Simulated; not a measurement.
# Geometry relaxation of Cs₂RbTlF₆ (part 1 of 2)

Cs₂RbTlF₆ (10 atoms in the cell), computed with DFT PBE, scalar-relativistic, plane waves, PAW, no spin polarisation.

The structure derives from a Materials Project entry. It belongs to a series of runs on one base structure; here: the unstable mode frozen in at +0.15 Å, atoms relaxed. Figures and captions count atoms from 1; the log counts them from 0 in places.

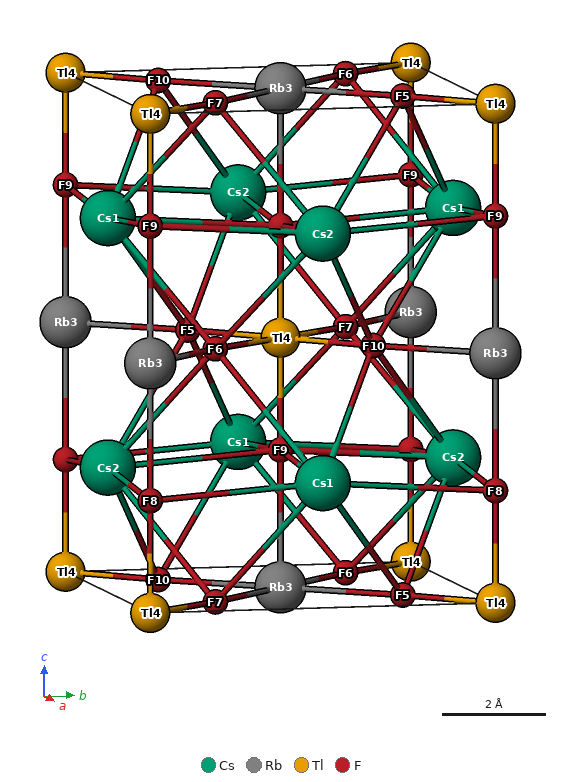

The input geometry (ball-and-stick view of the cell 2 times as large as that of the calculation, set on its symmetry axes, seen slightly off an axis; atoms are numbered from 1 in the order of the input). An atom can appear more than once, as a periodic image.

Input file:
```yaml
crystal:
  lattice:
    - [0.0, 4.8950217214, 4.8950217214]
    - [4.8950217214, 0.0, 4.8950217214]
    - [4.8950217214, 4.8950217214, 0.0]
  atoms:
    - { symbol: Cs, position: [0.25, 0.25, 0.25] }
    - { symbol: Cs, position: [0.75, 0.75, 0.75] }
    - { symbol: Rb, position: [0.5, 0.5, 0.5] }
    - { symbol: Tl, position: [0.0, 0.0, 0.0] }
    - { symbol: F, position: [0.2095015395, 0.7904984605, 0.7598550827] }
    - { symbol: F, position: [0.2401449173, 0.7598550827, 0.2095015395] }
    - { symbol: F, position: [0.7598550827, 0.2401449173, 0.7904984605] }
    - { symbol: F, position: [0.7751767716, 0.7751767716, 0.2248232284] }
    - { symbol: F, position: [0.2248232284, 0.2248232284, 0.7751767716] }
    - { symbol: F, position: [0.7904984605, 0.2095015395, 0.2401449173] }
basis:
  ecutwfc: 420
kpoints:
  mp_grid: { grid: [4, 4, 4] }
hamiltonian:
  xc: pbe
scf:
  occupations: { method: gaussian, width: 0.05 }
output:
  forces: true
  stress: true
  eigenvalues: true
  write_density: true
  write_potential: true
  elf: true
  volumetric_format: npy
relax:
  adjacent_minimum: "off"
  f_tol: 0.01
  max_steps: 60
```

Run as:
```bash
dft run input.yaml --threads 2 --pin off --max-ram 5120MiB --backend cpu --events-out ev --progress --plain --runs-dir out
```

The program's output:
```
Warning: output.stress: scf.convergence.dr2_threshold = 1e-7 eV (the SCF's general default) is looser than the 1e-9 eV advised for a printed stress (1e-10 eV for each atom of the cell: 10). What an SCF threshold leaves in a stress goes as its square root, and in the free energy as the threshold itself, and one threshold admits the most on a small cell: of the crystals measured, under no hybrid functional and no lock of the moments, on runs that ended without the residual-converged pass, on stresses that held no estimate of that error, the worst erred by over 100 MPa in a component at 1e-7 eV an atom and by under 5 at 1e-10. Every solve of this run answers to scf.convergence.dr2_threshold, and the tensor of one is reported: a single SCF on the reported geometry and on this run's grids (its basis.xc_grid and basis.ecutrho_ratio typed), with scf.convergence.dr2_threshold at 1e-9 eV or tighter, prints it and tightens no other solve. Else set scf.convergence.dr2_threshold to 1e-9 eV or tighter. The threshold is an SCF's pass mark: one that does not reach it within its budget of iterations ends unconverged, or closes short of it on a stop that the run arms, and scf.convergence.dr2_threshold's page says what that costs each kind of run
Engine: dft, aarch64-unknown-linux-gnu
Pseudopotentials: kind: paw
Pseudopotential: Cs, paw, valence charge 9, recommended cutoff 420 eV (normal), Cs.paw
Pseudopotential: Rb, paw, valence charge 9, recommended cutoff 420 eV (normal), Rb.paw
Pseudopotential: Tl, paw, valence charge 13, recommended cutoff 420 eV (normal), Tl.paw
Pseudopotential: F, paw, valence charge 7, recommended cutoff 420 eV (normal), F.paw
Functional definition: PBE
  parameter kappa = 0.804
  parameter beta = 0.06672455060314922
  exchange = pbe_x(kappa = kappa, mu = beta*pi^2/3)
  correlation = pbe_c(beta = beta)
Crystal: 10 atoms, lattice volume = 234.582 Å³
Basis set: ecut = 420 eV, 4621 PW (Γ), exchange–correlation on 96×96×96 points (8 copies of the dense FFT grid, shifted against one another)
Bands: 51, of which v1, the nominal top of the filled ones, is band 41 counted from 1 (40 counted from 0)
Symmetry: 8 space group operations
Space group: I4/m (ITA 87), of the structure as read, at distance tolerance 6.2e-5 Å
k-points: 14 of 64
Non-local potential: Cs, projectors of the file, l = 0: 3, l = 1: 2, l = 2: 2, l = 3: 2
Non-local potential: Rb, projectors of the file, l = 0: 3, l = 1: 2, l = 2: 2
Non-local potential: Tl, projectors of the file, l = 0: 2, l = 1: 2, l = 2: 2, l = 3: 1
Non-local potential: F, projectors of the file, l = 0: 2, l = 1: 2, l = 2: 1
PAW form: soft (Blöchl's): semilocal exchange-correlation on the pseudo side does not see the compensation charge
PAW one-centre angular grid: Cs, 194 points (default); XC on 64 Gauss nodes
PAW one-centre angular grid: Rb, 110 points (default); XC on 64 Gauss nodes
PAW one-centre angular grid: Tl, 590 points (default); XC on 64 Gauss nodes
PAW one-centre angular grid: F, 110 points (default); XC on 64 Gauss nodes
Initial density: superposition of atomic densities (neutral atoms: chi_scale 0, normalization atom), corrected by the library's trained network
Initial wavefunctions: pseudopotential atomic-orbital guess
Functional: x = pbe(κ = 0.804, μ = 0.2195149727645171), c = pbe(β = 0.06672455060314922)
SCF iter   1: F=—  HF=-30910.952362 eV  |F-HF|=—  |Δ(HF+E_count)|=         —  Δρ=7.37e-4  dr2=6.14e-4  ethr=1.77e-3  ⟨swp⟩=7.3  Hψ=3314  notcnv=0  defer=12
preconditioner: auto → Resta (q_TF=auto, 2.290 Å⁻¹)  ε∞=3.1  [insulator: Δε(μ)=3.725 eV  Ē_g=15.109 eV  σ=0.050 eV  W_gap=1.00  n_scr=58 (ndim 8)  ℏωp=22.0 eV  f_vac=0.117  D(μ)=0.00/eV (n_scr^D=0)  ε∞_Penn≈3.1]
SCF iter   2: F=—  HF=-30910.953121 eV  |F-HF|=—  |Δ(HF+E_count)|=   7.59e-4  Δρ=3.19e-4  dr2=1.11e-4  ethr=7.49e-7  ⟨swp⟩=2.9  Hψ=1432  notcnv=0  defer=40
SCF iter   3: F=—  HF=-30910.953370 eV  |F-HF|=—  |Δ(HF+E_count)|=   2.49e-4  Δρ=7.65e-5  dr2=1.09e-5  ethr=1.35e-7  ⟨swp⟩=2.8  Hψ=1336  notcnv=0  defer=40
iter 4 did not close the SCF: its close was put off for the readings that it lacked (scf_convergence_deferred on its scf_iter line)
SCF iter   4: F=-30910.953391 eV  HF=-30910.953390 eV  |F-HF|=1.04e-6  |Δ(HF+E_count)|=   2.04e-5  Δρ=2.10e-5  dr2=1.28e-6  ethr=1.33e-8  ⟨swp⟩=2.0  Hψ=1040  notcnv=0  defer=40
iter 5 did not close the SCF: its close was put off for the readings that it lacked (scf_convergence_deferred on its scf_iter line)
SCF iter   5: F=-30910.953391 eV  HF=-30910.953392 eV  |F-HF|=8.24e-7  |Δ(HF+E_count)|=   1.66e-6  Δρ=2.66e-5  dr2=1.05e-6  ethr=1.56e-9  ⟨swp⟩=2.0  Hψ=1215  notcnv=0  defer=40
SCF iter   6: F=-30910.953392 eV  HF=-30910.953392 eV  |F-HF|=2.49e-8  |Δ(HF+E_count)|=   1.71e-7  Δρ=6.53e-6  dr2=7.48e-8  ethr=1.28e-9  ⟨swp⟩=13.6  Hψ=5985  notcnv=0
SCF 1 converged in 6 iterations: F = -30910.953392 eV  dr2 = 7.48e-8
  greatest PAW one-centre occupation: 0.980 electrons in one spin orbital (limit 2), on the Tl atom at site 3 (counted from 0), in its partial waves of l = 2
relax step   1: F+E_penalty+E_count = -30910.95339162 eV  Δ(F+E_penalty+E_count) = +0.000e0 eV  max|allowed force component| = 4.011e-2 eV/Å  Δτ_max = 0.0000 Å  (6 SCF iters, dr2 threshold 2.50e-6 eV, accepted)
Initial density: handed on by an earlier stage of this run
Initial wavefunctions: those handed on with the density
iter 1 solved again at ethr=1.42e-5 eV; its pass at ethr=3.10e-3 eV (dr2=1.16e-2 eV) is discarded
SCF iter   1: F=—  HF=-30910.963940 eV  |F-HF|=—  |Δ(HF+E_count)|=         —  Δρ=3.73e-3  dr2=1.22e-2  ethr=1.42e-5  ⟨swp⟩=1.9  Hψ=1892  notcnv=0  defer=59
preconditioner: auto → Resta (q_TF=auto, 2.290 Å⁻¹)  ε∞=3.1  [insulator: Δε(μ)=3.754 eV  Ē_g=15.114 eV  σ=0.050 eV  W_gap=1.00  n_scr=58 (ndim 8)  ℏωp=22.0 eV  f_vac=0.117  D(μ)=0.00/eV (n_scr^D=0)  ε∞_Penn≈3.1]
SCF iter   2: F=—  HF=-30910.959911 eV  |F-HF|=—  |Δ(HF+E_count)|=   4.03e-3  Δρ=1.60e-3  dr2=2.20e-3  ethr=1.42e-5  ⟨swp⟩=2.0  Hψ=858  notcnv=0  defer=59
SCF iter   3: F=—  HF=-30910.959348 eV  |F-HF|=—  |Δ(HF+E_count)|=   5.63e-4  Δρ=3.29e-4  dr2=1.08e-4  ethr=2.68e-6  ⟨swp⟩=2.1  Hψ=1201  notcnv=0  defer=59
SCF iter   4: F=—  HF=-30910.959335 eV  |F-HF|=—  |Δ(HF+E_count)|=   1.37e-5  Δρ=1.59e-4  dr2=2.15e-5  ethr=1.32e-7  ⟨swp⟩=2.0  Hψ=1215  notcnv=0  defer=59
SCF iter   5: F=—  HF=-30910.959222 eV  |F-HF|=—  |Δ(HF+E_count)|=   1.13e-4  Δρ=6.37e-5  dr2=3.45e-6  ethr=2.62e-8  ⟨swp⟩=2.2  Hψ=980  notcnv=0  defer=59
SCF iter   6: F=—  HF=-30910.959223 eV  |F-HF|=—  |Δ(HF+E_count)|=   7.20e-7  Δρ=1.82e-5  dr2=3.81e-7  ethr=4.21e-9  ⟨swp⟩=2.0  Hψ=1166  notcnv=0  defer=59
SCF iter   7: F=-30910.959223 eV  HF=-30910.959223 eV  |F-HF|=5.72e-9  |Δ(HF+E_count)|=   6.53e-9  Δρ=1.90e-6  dr2=5.98e-9  ethr=1.23e-10  ⟨swp⟩=15.9  Hψ=5300  notcnv=0
SCF 2 converged in 7 iterations: F = -30910.959223 eV  dr2 = 5.98e-9
relax step   2: F+E_penalty+E_count = -30910.95922254 eV  Δ(F+E_penalty+E_count) = -5.831e-3 eV  max|allowed force component| = 4.784e-2 eV/Å  Δτ_max = 0.0320 Å  (7 SCF iters, dr2 threshold 1.01e-7 eV, accepted)
iter 1 solved again at ethr=6.03e-4 eV; its pass at ethr=3.10e-3 eV (dr2=4.94e-1 eV) is discarded
SCF iter   1: F=—  HF=-30911.164313 eV  |F-HF|=—  |Δ(HF+E_count)|=         —  Δρ=2.30e-2  dr2=4.93e-1  ethr=6.03e-4  ⟨swp⟩=1.0  Hψ=2967  notcnv=0  defer=36
preconditioner: auto → Resta (q_TF=auto, 2.290 Å⁻¹)  ε∞=3.1  [insulator: Δε(μ)=3.713 eV  Ē_g=15.085 eV  σ=0.050 eV  W_gap=1.00  n_scr=58 (ndim 8)  ℏωp=22.0 eV  f_vac=0.120  D(μ)=0.00/eV (n_scr^D=0)  ε∞_Penn≈3.1]
SCF iter   2: F=—  HF=-30911.016741 eV  |F-HF|=—  |Δ(HF+E_count)|=   1.48e-1  Δρ=9.42e-3  dr2=8.76e-2  ethr=6.02e-4  ⟨swp⟩=2.0  Hψ=1291  notcnv=0  defer=36
SCF iter   3: F=—  HF=-30910.999091 eV  |F-HF|=—  |Δ(HF+E_count)|=   1.77e-2  Δρ=4.71e-3  dr2=2.48e-2  ethr=1.07e-4  ⟨swp⟩=2.1  Hψ=1405  notcnv=0  defer=51
SCF iter   4: F=—  HF=-30910.994616 eV  |F-HF|=—  |Δ(HF+E_count)|=   4.48e-3  Δρ=1.14e-3  dr2=7.35e-4  ethr=3.03e-5  ⟨swp⟩=2.0  Hψ=1201  notcnv=0  defer=51
SCF iter   5: F=—  HF=-30910.994958 eV  |F-HF|=—  |Δ(HF+E_count)|=   3.43e-4  Δρ=4.87e-4  dr2=2.49e-4  ethr=8.96e-7  ⟨swp⟩=2.0  Hψ=1214  notcnv=0  defer=51
SCF iter   6: F=—  HF=-30910.994962 eV  |F-HF|=—  |Δ(HF+E_count)|=   3.73e-6  Δρ=4.65e-5  dr2=5.90e-6  ethr=3.04e-7  ⟨swp⟩=2.0  Hψ=1198  notcnv=0  defer=51
SCF iter   7: F=—  HF=-30910.994832 eV  |F-HF|=—  |Δ(HF+E_count)|=   1.30e-4  Δρ=8.18e-6  dr2=2.16e-7  ethr=7.19e-9  ⟨swp⟩=2.0  Hψ=1024  notcnv=0  defer=51
SCF iter   8: F=-30910.994832 eV  HF=-30910.994832 eV  |F-HF|=8.57e-9  |Δ(HF+E_count)|=   1.83e-7  Δρ=1.96e-6  dr2=9.31e-9  ethr=1.74e-10  ⟨swp⟩=14.8  Hψ=5376  notcnv=0
SCF 3 converged in 8 iterations: F = -30910.994832 eV  dr2 = 9.31e-9
  greatest PAW one-centre occupation: 0.981 electrons in one spin orbital (limit 2), on the Tl atom at site 3 (counted from 0), in its partial waves of l = 2
relax step   3: F+E_penalty+E_count = -30910.99483196 eV  Δ(F+E_penalty+E_count) = -3.561e-2 eV  max|allowed force component| = 1.847e-1 eV/Å  Δτ_max = 0.1950 Å  (8 SCF iters, dr2 threshold 1.43e-7 eV, accepted)
iter 1 solved again at ethr=3.88e-4 eV; its pass at ethr=3.10e-3 eV (dr2=3.18e-1 eV) is discarded
SCF iter   1: F=—  HF=-30911.133677 eV  |F-HF|=—  |Δ(HF+E_count)|=         —  Δρ=1.85e-2  dr2=3.18e-1  ethr=3.88e-4  ⟨swp⟩=1.0  Hψ=2834  notcnv=0  defer=47
preconditioner: auto → Resta (q_TF=auto, 2.290 Å⁻¹)  ε∞=3.1  [insulator: Δε(μ)=3.655 eV  Ē_g=15.101 eV  σ=0.050 eV  W_gap=1.00  n_scr=58 (ndim 8)  ℏωp=22.0 eV  f_vac=0.127  D(μ)=0.00/eV (n_scr^D=0)  ε∞_Penn≈3.1]
SCF iter   2: F=—  HF=-30911.037157 eV  |F-HF|=—  |Δ(HF+E_count)|=   9.65e-2  Δρ=7.63e-3  dr2=5.45e-2  ethr=3.87e-4  ⟨swp⟩=2.0  Hψ=1247  notcnv=0  defer=47
SCF iter   3: F=—  HF=-30911.025559 eV  |F-HF|=—  |Δ(HF+E_count)|=   1.16e-2  Δρ=3.61e-3  dr2=1.41e-2  ethr=6.64e-5  ⟨swp⟩=2.0  Hψ=1322  notcnv=0  defer=53
SCF iter   4: F=—  HF=-30911.022902 eV  |F-HF|=—  |Δ(HF+E_count)|=   2.66e-3  Δρ=9.26e-4  dr2=5.14e-4  ethr=1.72e-5  ⟨swp⟩=2.1  Hψ=1325  notcnv=0  defer=50
SCF iter   5: F=—  HF=-30911.023079 eV  |F-HF|=—  |Δ(HF+E_count)|=   1.77e-4  Δρ=4.18e-4  dr2=1.66e-4  ethr=6.27e-7  ⟨swp⟩=2.0  Hψ=1218  notcnv=0  defer=50
SCF iter   6: F=-30911.023089 eV  HF=-30911.023086 eV  |F-HF|=2.90e-6  |Δ(HF+E_count)|=   6.79e-6  Δρ=3.75e-5  dr2=4.74e-6  ethr=4.16e-8  ⟨swp⟩=14.8  Hψ=6476  notcnv=0
SCF 4 converged in 6 iterations: F = -30911.023089 eV  dr2 = 4.74e-6
relax step   4: F+E_penalty+E_count = -30911.02308864 eV  Δ(F+E_penalty+E_count) = -2.826e-2 eV  max|allowed force component| = 3.685e-2 eV/Å  Δτ_max = 0.1540 Å  (6 SCF iters, dr2 threshold 3.41e-5 eV, accepted)
iter 1 solved again at ethr=5.78e-9 eV; its pass at ethr=3.10e-3 eV (dr2=4.74e-6 eV) is discarded
SCF iter   1: F=—  HF=-30911.023054 eV  |F-HF|=—  |Δ(HF+E_count)|=         —  Δρ=3.75e-5  dr2=4.74e-6  ethr=5.78e-9  ⟨swp⟩=1.0  Hψ=1764  notcnv=0
preconditioner: auto → Resta (q_TF=auto, 2.290 Å⁻¹)  ε∞=3.1  [insulator: Δε(μ)=3.729 eV  Ē_g=15.143 eV  σ=0.050 eV  W_gap=1.00  n_scr=58 (ndim 8)  ℏωp=22.0 eV  f_vac=0.131  D(μ)=0.00/eV (n_scr^D=0)  ε∞_Penn≈3.1]
SCF iter   2: F=—  HF=-30911.023088 eV  |F-HF|=—  |Δ(HF+E_count)|=   3.38e-5  Δρ=2.42e-5  dr2=2.19e-6  ethr=5.78e-9  ⟨swp⟩=1.0  Hψ=664  notcnv=0
SCF iter   3: F=-30911.023089 eV  HF=-30911.023090 eV  |F-HF|=4.43e-8  |Δ(HF+E_count)|=   1.66e-6  Δρ=7.59e-6  dr2=7.92e-8  ethr=1.22e-10  ⟨swp⟩=9.1  Hψ=5482  notcnv=0
SCF 5 converged in 3 iterations: F = -30911.023089 eV  dr2 = 7.92e-8
relax step   5: F+E_penalty+E_count = -30911.02308946 eV  Δ(F+E_penalty+E_count) = -8.162e-7 eV  max|allowed force component| = 3.671e-2 eV/Å  Δτ_max = 0.0000 Å  (3 SCF iters, accepted)
iter 1 solved again at ethr=6.01e-4 eV; its pass at ethr=3.10e-3 eV (dr2=4.92e-1 eV) is discarded
SCF iter   1: F=—  HF=-30911.147513 eV  |F-HF|=—  |Δ(HF+E_count)|=         —  Δρ=2.30e-2  dr2=4.92e-1  ethr=6.01e-4  ⟨swp⟩=1.0  Hψ=3012  notcnv=0  defer=34
preconditioner: auto → Resta (q_TF=auto, 2.290 Å⁻¹)  ε∞=3.1  [insulator: Δε(μ)=3.744 eV  Ē_g=15.111 eV  σ=0.050 eV  W_gap=1.00  n_scr=58 (ndim 8)  ℏωp=22.0 eV  f_vac=0.139  D(μ)=0.00/eV (n_scr^D=0)  ε∞_Penn≈3.1]
SCF iter   2: F=—  HF=-30910.998688 eV  |F-HF|=—  |Δ(HF+E_count)|=   1.49e-1  Δρ=9.48e-3  dr2=8.89e-2  ethr=6.00e-4  ⟨swp⟩=2.0  Hψ=1217  notcnv=0  defer=34
SCF iter   3: F=—  HF=-30910.980467 eV  |F-HF|=—  |Δ(HF+E_count)|=   1.82e-2  Δρ=4.83e-3  dr2=2.62e-2  ethr=1.08e-4  ⟨swp⟩=2.1  Hψ=1444  notcnv=0  defer=57
SCF iter   4: F=—  HF=-30910.975533 eV  |F-HF|=—  |Δ(HF+E_count)|=   4.93e-3  Δρ=1.15e-3  dr2=7.66e-4  ethr=3.19e-5  ⟨swp⟩=2.0  Hψ=1204  notcnv=0  defer=57
SCF iter   5: F=—  HF=-30910.975852 eV  |F-HF|=—  |Δ(HF+E_count)|=   3.19e-4  Δρ=4.97e-4  dr2=2.70e-4  ethr=9.34e-7  ⟨swp⟩=2.0  Hψ=1209  notcnv=0  defer=57
SCF iter   6: F=—  HF=-30910.975845 eV  |F-HF|=—  |Δ(HF+E_count)|=   7.44e-6  Δρ=4.89e-5  dr2=7.20e-6  ethr=3.29e-7  ⟨swp⟩=2.0  Hψ=1209  notcnv=0  defer=57
SCF iter   7: F=—  HF=-30910.975713 eV  |F-HF|=—  |Δ(HF+E_count)|=   1.31e-4  Δρ=8.34e-6  dr2=2.53e-7  ethr=8.78e-9  ⟨swp⟩=2.0  Hψ=1034  notcnv=0  defer=57
SCF iter   8: F=-30910.975713 eV  HF=-30910.975713 eV  |F-HF|=5.66e-9  |Δ(HF+E_count)|=   1.64e-7  Δρ=2.14e-6  dr2=1.01e-8  ethr=1.22e-10  ⟨swp⟩=15.0  Hψ=5523  notcnv=0
SCF 6 converged in 8 iterations: F = -30910.975713 eV  dr2 = 1.01e-8
relax step   6: F+E_penalty+E_count = -30910.97571327 eV  Δ(F+E_penalty+E_count) = +4.738e-2 eV  max|allowed force component| = 2.803e-1 eV/Å  Δτ_max = 0.1937 Å  (8 SCF iters, rejected (line search))
iter 1 solved again at ethr=5.71e-4 eV; its pass at ethr=3.10e-3 eV (dr2=4.68e-1 eV) is discarded
SCF iter   1: F=—  HF=-30911.185378 eV  |F-HF|=—  |Δ(HF+E_count)|=         —  Δρ=2.22e-2  dr2=4.68e-1  ethr=5.71e-4  ⟨swp⟩=1.0  Hψ=2944  notcnv=0  defer=39
preconditioner: auto → Resta (q_TF=auto, 2.290 Å⁻¹)  ε∞=3.1  [insulator: Δε(μ)=3.647 eV  Ē_g=15.111 eV  σ=0.050 eV  W_gap=1.00  n_scr=58 (ndim 8)  ℏωp=22.0 eV  f_vac=0.137  D(μ)=0.00/eV (n_scr^D=0)  ε∞_Penn≈3.1]
SCF iter   2: F=—  HF=-30911.044344 eV  |F-HF|=—  |Δ(HF+E_count)|=   1.41e-1  Δρ=9.09e-3  dr2=8.07e-2  ethr=5.71e-4  ⟨swp⟩=2.0  Hψ=1279  notcnv=0  defer=39
SCF iter   3: F=—  HF=-30911.026465 eV  |F-HF|=—  |Δ(HF+E_count)|=   1.79e-2  Δρ=4.29e-3  dr2=1.94e-2  ethr=9.84e-5  ⟨swp⟩=2.0  Hψ=1423  notcnv=0  defer=54
SCF iter   4: F=—  HF=-30911.023288 eV  |F-HF|=—  |Δ(HF+E_count)|=   3.18e-3  Δρ=1.12e-3  dr2=8.09e-4  ethr=2.36e-5  ⟨swp⟩=2.0  Hψ=1215  notcnv=0  defer=54
SCF iter   5: F=—  HF=-30911.023492 eV  |F-HF|=—  |Δ(HF+E_count)|=   2.04e-4  Δρ=4.90e-4  dr2=2.21e-4  ethr=9.86e-7  ⟨swp⟩=2.0  Hψ=1214  notcnv=0  defer=54
SCF iter   6: F=—  HF=-30911.023511 eV  |F-HF|=—  |Δ(HF+E_count)|=   1.88e-5  Δρ=4.52e-5  dr2=6.27e-6  ethr=2.69e-7  ⟨swp⟩=2.0  Hψ=1199  notcnv=0  defer=54
SCF iter   7: F=—  HF=-30911.023395 eV  |F-HF|=—  |Δ(HF+E_count)|=   1.15e-4  Δρ=6.86e-6  dr2=1.61e-7  ethr=7.65e-9  ⟨swp⟩=2.0  Hψ=1035  notcnv=0  defer=54
SCF iter   8: F=-30911.023395 eV  HF=-30911.023395 eV  |F-HF|=3.06e-9  |Δ(HF+E_count)|=   5.87e-8  Δρ=1.85e-6  dr2=8.71e-9  ethr=1.22e-10  ⟨swp⟩=14.5  Hψ=5271  notcnv=0
SCF 7 converged in 8 iterations: F = -30911.023395 eV  dr2 = 8.71e-9
relax step   7: F+E_penalty+E_count = -30911.02339534 eV  Δ(F+E_penalty+E_count) = -3.059e-4 eV  max|allowed force component| = 4.773e-3 eV/Å  Δτ_max = 0.0096 Å  (8 SCF iters, accepted)
```

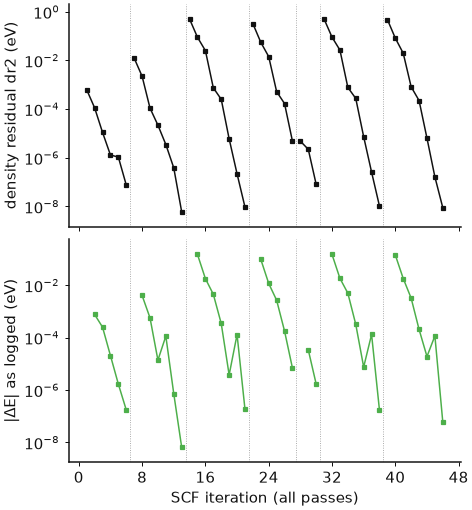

Convergence of the self-consistent field: density residual dr2 and size of the energy change against the SCF iteration. The dotted lines part the SCF passes of the relaxation: geometry steps, rejected trials and re-solves on a re-selected basis. The 7 passes take 3 to 8 iterations each, 46 in all.

The PBE relaxation behind this (10 atoms in its input) needed 47 s of wall time on 2 threads of Arm Neoverse V1, with a peak memory of 0.61 GiB. The host was shared with other jobs. The program was a development build.
